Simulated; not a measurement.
# Magnetic state of Eu2Ge3Au from several starts, part 2 of 2

Aim: find out whether Eu2Ge3Au carries moments, and which collinear order costs least.

Plane-wave spin-polarised DFT; first run at LDA with U = 6 eV on Eu f; each input names its own settings.

So far. Step 2 (Order 1, typed as ferro ++): The run ends ferromagnetic, with moments up to 6.93 μB. Step 3 (Start 2: antiferro +−): The run ends antiferromagnetic, with moments up to 6.93 μB, 0.990 meV an atom below the first run in free energy.

In doubt: couplings from runs with rigid moments are approximate, which bears on exchange couplings and what follows from them.

## 4. Run 3 (antiferro q=(0,0,1/2) +−−+)

Level of this step: LDA with U = 6 eV on Eu f; plane-wave spin-polarised DFT, collinear, default PAW files, self-consistent single point.

Wavevectors q are in fractions of the reciprocal vectors of the first cell as typed.

The cell is doubled to 12 atoms to hold this order.

input.yaml

```yaml
crystal:
  lattice:
    - [4.3913709977, 0.0, 0.0]
    - [-2.1956854988, 3.8030388414, 0.0]
    - [0.0, 0.0, 17.448264]
  atoms:
    - { symbol: Eu, position: [0.0, 0.0, 0.122535], spin: 7.0 }
    - { symbol: Eu, position: [0.0, 0.0, 0.622535], spin: -7.0 }
    - { symbol: Eu, position: [0.0, 0.0, 0.377465], spin: -7.0 }
    - { symbol: Eu, position: [0.0, 0.0, 0.877465], spin: 7.0 }
    - { symbol: Ge, position: [0.33333333, 0.66666667, 0.25] }
    - { symbol: Ge, position: [0.33333333, 0.66666667, 0.75] }
    - { symbol: Ge, position: [0.66666667, 0.33333333, 0.0] }
    - { symbol: Ge, position: [0.66666667, 0.33333333, 0.5] }
    - { symbol: Ge, position: [0.66666667, 0.33333333, 0.25] }
    - { symbol: Ge, position: [0.66666667, 0.33333333, 0.75] }
    - { symbol: Au, position: [0.33333333, 0.66666667, 0.0] }
    - { symbol: Au, position: [0.33333333, 0.66666667, 0.5] }
magnetization:
  spin_polarized: true
kpoints:
  mp_grid: { grid: [12, 12, 3] }
hamiltonian:
  xc: lda
  hubbard:
    sites: [{ species: Eu, l: f, u_eff: 6.0 }]
    projectors: ortho-atomic
scf:
  occupations: { method: fermi_dirac, width: 0.15 }
  lower_state_search: "off"
checkpoint:
  write: ground.run
  compress: false
  write_wavefunctions: false
  write_every: 100000
```

The run is started by

```bash
dft run input.yaml --threads 4 --pin off --max-ram 8192MiB --backend cpu --events-out ev --progress --plain --runs-dir out
```

Numbers of over 12 decimals in the logs are rounded to 6 here.

Log:

```text
[...]
Crystal: 12 atoms, lattice volume = 291.396 Å³
Basis set: ecut = 420 eV, 5777 PW (Γ)
Bands: 131, of which v1, the nominal top of the filled ones, is band 95 counted from 1 (94 counted from 0)
Symmetry: 12 space group operations
[...]
k-points: 38 of 432 (time reversal used)
[...]
Starting moments: Σ|m| = 28 μB on 4 of 12 sites
[...]
k-point 1 ↑: bands = [... 91 lower, 10.4366, 12.3644, 12.3644, 12.3684, 12.4688, 12.4688, 12.5180, 12.5571, ... 34 higher]
  k-point 2 ↑: bands = [... 91 lower, 10.8058, 11.4241, 11.4962, 12.1077, 12.2283, 12.2940, 12.5102, 12.7530, ... 34 higher]
  k-point 37 ↓: bands = [... 91 lower, 10.1987, 10.2289, 10.3338, 11.3613, 11.6652, 12.1865, 12.6300, 13.9340, ... 34 higher]
Occupation matrices written to <dir>
[key lines of the parts left out:]
SCF converged after 20 iterations (17 of them on 131 bands)
Magnetization: 0.0000 μB (95.0000 up, 95.0000 down)
Free energy (F): -85293.040966 eV
Fermi energy:    11.282456 eV
```

Run time: 2.9 min. Hardware: 4 threads of Arm Neoverse V1, shared host; peak memory 2.6 GiB; 11 min of CPU time.

Site moment by atom:

```
atom  site moment (μB)
 Eu1              6.93
 Eu2             -6.93
 Eu3             -6.93
 Eu4              6.93
 Ge5              0.00
 Ge6              0.00
 Ge7              0.00
 Ge8              0.00
 Ge9              0.00
Ge10              0.00
Au11              0.00
Au12              0.00
```

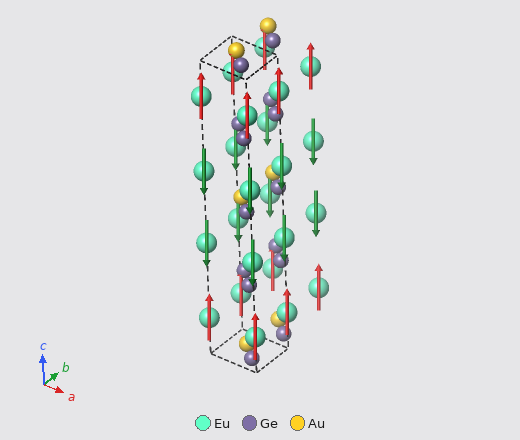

Site moment as arrows, the longest 6.93 μB. Up and down stand for the sign. Arrows give size and sign along the axis of quantisation, drawn up and down the page. The two directions have two colours. 1×2×1 cells are drawn. Some periodic images of atoms are drawn too.

The run ends antiferromagnetic, with moments up to 6.93 μB, 0.959 meV an atom below the first run in free energy.

## 5. Order 4, typed as antiferro q=(0,1/2,1/2) +−+−

The cell is doubled to 12 atoms to hold this order.

This run holds the same structure in another cell (b 4.391 → 8.783 Å, c 17.448 → 9.767 Å, α 90.0 → 63.3°, β 90.0 → 103.0°).

input.yaml, the sections that differ from step 4:

```yaml
crystal:
  lattice:
    - [4.3913709977, 0.0, 0.0]
    - [-4.3913709976, 7.6060776828, 0.0]
    - [-2.1956854988, 3.8030388414, 8.724132]
  atoms:
    - { symbol: Eu, position: [0.0, 0.877465, 0.24507], spin: 7.0 }
    - { symbol: Eu, position: [0.0, 0.377465, 0.24507], spin: -7.0 }
    - { symbol: Eu, position: [0.0, 0.622535, 0.75493], spin: 7.0 }
    - { symbol: Eu, position: [0.0, 0.122535, 0.75493], spin: -7.0 }
    - { symbol: Ge, position: [0.33333333, 0.083333335, 0.5] }
    - { symbol: Ge, position: [0.33333333, 0.583333335, 0.5] }
    - { symbol: Ge, position: [0.66666667, 0.166666665, 0.0] }
    - { symbol: Ge, position: [0.66666667, 0.666666665, 0.0] }
    - { symbol: Ge, position: [0.66666667, 0.916666665, 0.5] }
    - { symbol: Ge, position: [0.66666667, 0.416666665, 0.5] }
    - { symbol: Au, position: [0.33333333, 0.333333335, 0.0] }
    - { symbol: Au, position: [0.33333333, 0.833333335, 0.0] }
kpoints:
  mp_grid: { grid: [12, 12, 12] }
# magnetization, hamiltonian, scf, checkpoint: as in step 4
```

Log:

```text
band count auto-derived: 133, from the close of a first SCF at 131 (N_el = 190.0; filled up to band 95; 131 by the electrons, moments and atoms)
Engine: dft, aarch64-unknown-linux-gnu
Pseudopotentials: kind: paw
Pseudopotential: Eu, paw, valence charge 17, recommended cutoff 420 eV (normal), Eu.paw
Pseudopotential: Ge, paw, valence charge 14, recommended cutoff 420 eV (normal), Ge.paw
Pseudopotential: Au, paw, valence charge 19, recommended cutoff 420 eV (normal), Au.paw
Functional definition: SPW92
  exchange = slater_x
  correlation = pw_c
[...]
with nothing else changed it takes a maximum of at least 10.18 GiB, with nothing to spare, and 11.19 GiB leaves up to a tenth: --max-ram 11.19GiB where that set the maximum, else more of the term that did, and with no share typed, where 11.19 GiB is over 0.88 of the host's memory or its container's limit, a share of 0.88 or more that holds the maximum too (--max-ram-frac F), where one does; The budget is ten eleventh [...]
`preliminary scf` is the first of a solve's two SCFs, on fewer bands: with scf.n_extra_bands typed, at a count that the run does not raise, a solve makes one SCF (not on a resume, whose deck is fixed)
```

The job ended after 0.91 s (4 threads; peak memory 0.3 GiB).

The program refused the input before any cycle.

The program's message: “Error: memory limit exceeded: the `cold-start seed` phase of `preliminary scf` needs 10.17 GiB against the run's memory maximum of 8.00 GiB; largest carriers: wavefunctions 6.23 GiB, hubbard atomic ta …”

The program's reason: memory limit exceeded: the `cold-start seed` phase of `preliminary scf` needs 10.17 GiB against the run's memory maximum of 8.00 GiB.

## 6. Order 5, typed as antiferro q=(0,1/2,0) +−−+

The cell is doubled to 12 atoms to hold this order.

This run holds the same structure in another cell (b 4.391 → 8.783 Å, c 17.448 → 8.724 Å).

input.yaml, the sections that differ from step 5:

```yaml
crystal:
  lattice:
    - [4.3913709977, 0.0, 0.0]
    - [-4.3913709976, 7.6060776828, 0.0]
    - [0.0, 0.0, 8.724132]
  atoms:
    - { symbol: Eu, position: [0.0, 0.0, 0.24507], spin: 7.0 }
    - { symbol: Eu, position: [0.0, 0.5, 0.24507], spin: -7.0 }
    - { symbol: Eu, position: [0.0, 0.0, 0.75493], spin: -7.0 }
    - { symbol: Eu, position: [0.0, 0.5, 0.75493], spin: 7.0 }
    - { symbol: Ge, position: [0.33333333, 0.333333335, 0.5] }
    - { symbol: Ge, position: [0.33333333, 0.833333335, 0.5] }
    - { symbol: Ge, position: [0.66666667, 0.166666665, 0.0] }
    - { symbol: Ge, position: [0.66666667, 0.666666665, 0.0] }
    - { symbol: Ge, position: [0.66666667, 0.166666665, 0.5] }
    - { symbol: Ge, position: [0.66666667, 0.666666665, 0.5] }
    - { symbol: Au, position: [0.33333333, 0.333333335, 0.0] }
    - { symbol: Au, position: [0.33333333, 0.833333335, 0.0] }
kpoints:
  mp_grid: { grid: [12, 6, 6] }
# magnetization, hamiltonian, scf, checkpoint: as in step 5
```

Log:

```text
band count auto-derived: 133, from the close of a first SCF at 131 (N_el = 190.0; filled up to band 95; 131 by the electrons, moments and atoms)
Engine: dft, aarch64-unknown-linux-gnu
Pseudopotentials: kind: paw
Pseudopotential: Eu, paw, valence charge 17, recommended cutoff 420 eV (normal), Eu.paw
Pseudopotential: Ge, paw, valence charge 14, recommended cutoff 420 eV (normal), Ge.paw
[...]
spin=Collinear: Kerker preconditioning applied to the charge; magnetization (m = ρ↑ − ρ↓) channel mixes plain (no charge-response kernel on spin).
SCF iter   2: F=—  HF=-85293.040825 eV  |F-HF|=—  |Δ(HF+E_count)|=   3.55e-5  Δρ=1.98e-6 (↑1.98e-6 ↓1.98e-6)  dr2=5.09e-8  dr2_m=2.49e-9  M=0.000 μB ∫|m|=28.511 μB  β_m=0.65  ethr=4.57e-11  ⟨swp⟩=12.2  Hψ=62630  notcnv=0
[key lines of the parts left out:]
SCF converged after 15 iterations
Magnetization: 0.0000 μB (95.0000 up, 95.0000 down)
Free energy (F): -85293.040825 eV
Fermi energy:    11.286247 eV
```

Run time: 6.5 min. Hardware: 4 threads; peak memory 5.2 GiB.

The run was cut off at the time limit after its SCF loop had closed; no result of it is taken.

## 7. Run 6 (antiferro q=(0,1/2,0) +−+−)

This order needs a doubled cell of 12 atoms.

This run holds the same structure in another cell (b 4.391 → 8.783 Å, c 17.448 → 8.724 Å).

input.yaml, as its differences from that of step 6:

```diff
@@ -8,4 +8,4 @@
     - { symbol: Eu, position: [0.0, 0.5, 0.24507], spin: -7.0 }
-    - { symbol: Eu, position: [0.0, 0.0, 0.75493], spin: -7.0 }
-    - { symbol: Eu, position: [0.0, 0.5, 0.75493], spin: 7.0 }
+    - { symbol: Eu, position: [0.0, 0.0, 0.75493], spin: 7.0 }
+    - { symbol: Eu, position: [0.0, 0.5, 0.75493], spin: -7.0 }
     - { symbol: Ge, position: [0.33333333, 0.333333335, 0.5] }
```

Log:

```text
band count auto-derived: 133, from the close of a first SCF at 131 (N_el = 190.0; filled up to band 95; 131 by the electrons, moments and atoms)
Engine: dft, aarch64-unknown-linux-gnu
Pseudopotentials: kind: paw
Pseudopotential: Eu, paw, valence charge 17, recommended cutoff 420 eV (normal), Eu.paw
Pseudopotential: Ge, paw, valence charge 14, recommended cutoff 420 eV (normal), Ge.paw
[...]
spin=Collinear: Kerker preconditioning applied to the charge; magnetization (m = ρ↑ − ρ↓) channel mixes plain (no charge-response kernel on spin).
SCF iter   2: F=—  HF=-85293.039903 eV  |F-HF|=—  |Δ(HF+E_count)|=   3.31e-5  Δρ=1.99e-6 (↑1.99e-6 ↓1.99e-6)  dr2=5.07e-8  dr2_m=2.49e-9  M=0.000 μB ∫|m|=28.527 μB  β_m=0.65  ethr=4.44e-11  ⟨swp⟩=12.1  Hψ=63189  notcnv=0
[key lines of the parts left out:]
SCF converged after 15 iterations
Magnetization: 0.0000 μB (95.0000 up, 95.0000 down)
Free energy (F): -85293.039903 eV
Fermi energy:    11.284405 eV
```

It took 6.5 min on 4 threads; peak memory 5.2 GiB.

The run was cut off at the time limit after its SCF loop had closed; no result of it is taken.

## 8. The states side by side

Lowest of the starts tried; no proof of the ground state. Ranking, by row:

```csv
typed order,final state,order kept,energy over the lowest (meV an atom),energy (meV a magnetic atom),largest moment (μB),net moment (μB a cell),atoms
antiferro +-,antiferromagnetic,yes,0,0,6.927,0,6
"antiferro q=(0,0,1/2) +--+",antiferromagnetic,yes,0.031,0.093,6.928,0,12
ferro ++,ferromagnetic,yes,0.99,2.969,6.926,14.2,6
```

## 9. Check by the couplings

Couplings from a run on the lowest state (rigid moments), the nearest shells, then any above a tenth of the largest J:

```csv
pair,distance (Å),mean J (meV),range within the shell (meV)
Eu–Eu,4.28,-0.233,0
Eu–Eu,4.39,-0.0557,0
Eu–Eu,4.45,-0.233,0
Eu–Eu,6.13,-0.0259,0
Eu–Eu,6.25,-0.169,0
Eu–Eu,7.61,-0.0666,0
Eu–Eu,8.72,0.0581,0.072
Eu–Eu,8.78,0.0438,0
Eu–Eu,8.81,-0.0533,0
```

With E = −Σ J e·e over ordered pairs, summed pair by pair out to 11.57 Å, the orders cost (meV a magnetic atom):

| typed order | self-consistent | from the couplings |
| --- | --- | --- |
| antiferro +- | 0.0 | 0.0 |
| antiferro q=(0,0,1/2) +--+ | 0.1 | -0.1 |
| ferro ++ | 3.0 | 3.1 |

## 10. Outcome

- lowest state found: antiferromagnetic (typed antiferro +−)
- largest site moment in that state: 6.93 μB
- net moment a cell in that state: 0 μB
- next state: antiferromagnetic, 0.0927 meV a magnetic atom higher

Of the runs that finished, the antiferromagnetic state from the start «antiferro +−» lies lowest, with moments up to 6.93 μB, 0.093 meV a magnetic atom below the next, another antiferromagnetic state. The two lowest states lie so close that the mesh, the functional or spin–orbit coupling could swap them. The moments on Eu change by no more than 1 % between the orders, so they keep their size. A coupling run on the lowest state with moments reads a negative rotation (-0.061 meV a cell at q = (0.00, 0.07, 0.00) of its cell, a point of a coarse mesh), so another order, collinear or not, may lie lower; for orders in the ranking the self-consistent energies outweigh this reading. The couplings rank the orders otherwise than the self-consistent runs; why was not tested. Not in the ranking, since the run did not finish: «antiferro q=(0,1/2,1/2) +−+−», «antiferro q=(0,1/2,0) +−−+» and «antiferro q=(0,1/2,0) +−+−». These are free energies at a smearing of 0.15 eV; extrapolated to zero width the step to the next state is 0.0705 meV a magnetic atom.

Caveats: Only free energies at a smearing of 0.15 eV are compared; with states at the Fermi level the differences shift at zero width. Only 3 distinct collinear end states were compared; further patterns, canted and longer-period orders are not in the ranking. The cell is a computed entry of a database, at its computed volume; whether it is the phase that this substance takes at low temperature was not checked, so the results belong to this structure alone. The program's own search for lower states was off in the run that this rests on. The 4f shell is half filled, so it carries no orbital moment to first order.

[Logs and program files are shortened in this print: banners, set-up blocks, solver, clock and traceback lines can be left out without a mark of their own.]

[Logs are printed without paths, hosts, clocks, repeated set-up lines and the standing remarks that a program may print on its own settings, such as how far it seeks lower states.]

[Hosts, paths, dates, database ids (printed as entryN), source tags and the programs' standing remarks are cut or masked in the printed files.]

[Where a cell is said to come from a database of computed structures, the database is the Materials Project.]
